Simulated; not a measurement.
# Electron bands of Tl, by shell

Tl in the hexagonal space group P6₃/mmc, a = 3.509 Å and c = 11.266 Å. Computed with PBE (a plane-wave cutoff of 420 eV and 12 × 12 × 4 k-points). The size of the dots shows how much of each state lies on each shell, as shares of the weight projected on atoms.

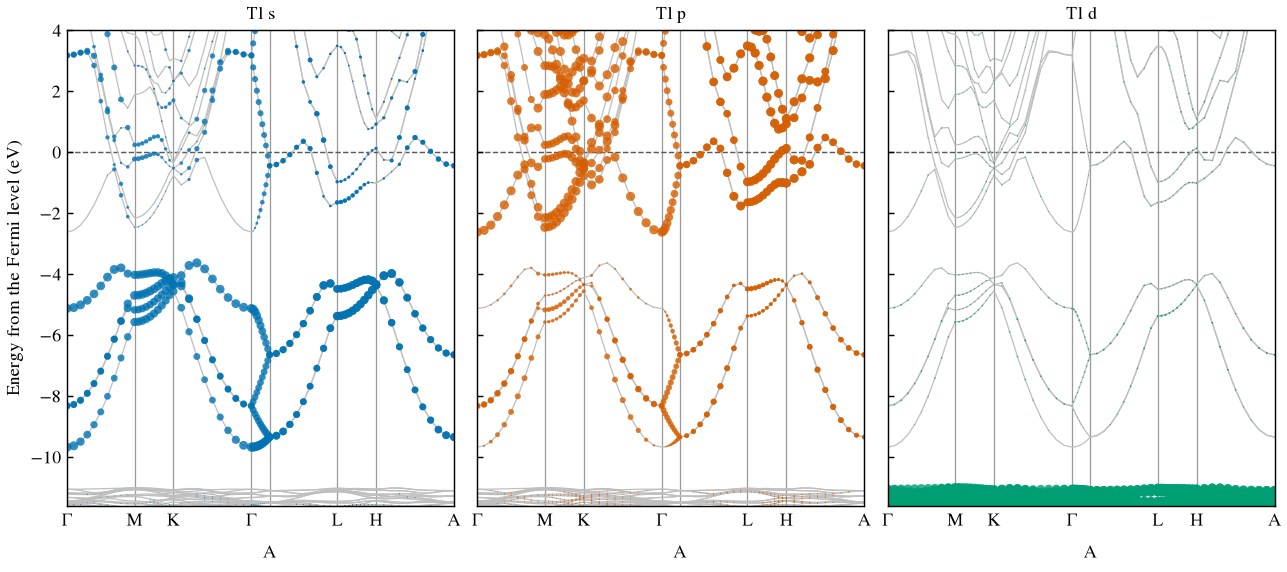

Within 0.3 eV of the Fermi level the states on these lines have 78 % of their weight on Tl p, 21 % on Tl s and 1 % on Tl d. No spin–orbit coupling is included, which for Tl changes the bands noticeably. The structure is taken as given: this run doesn't tell whether it is the form that the compound takes at room conditions.

Run time: 21 s on 2 threads of Arm Neoverse V2, shared host (SCF, bands and DOS, PBE, Tl, 4 atoms, k-mesh 12×12×4, cutoff 420 eV, dense mesh 18×18×6).
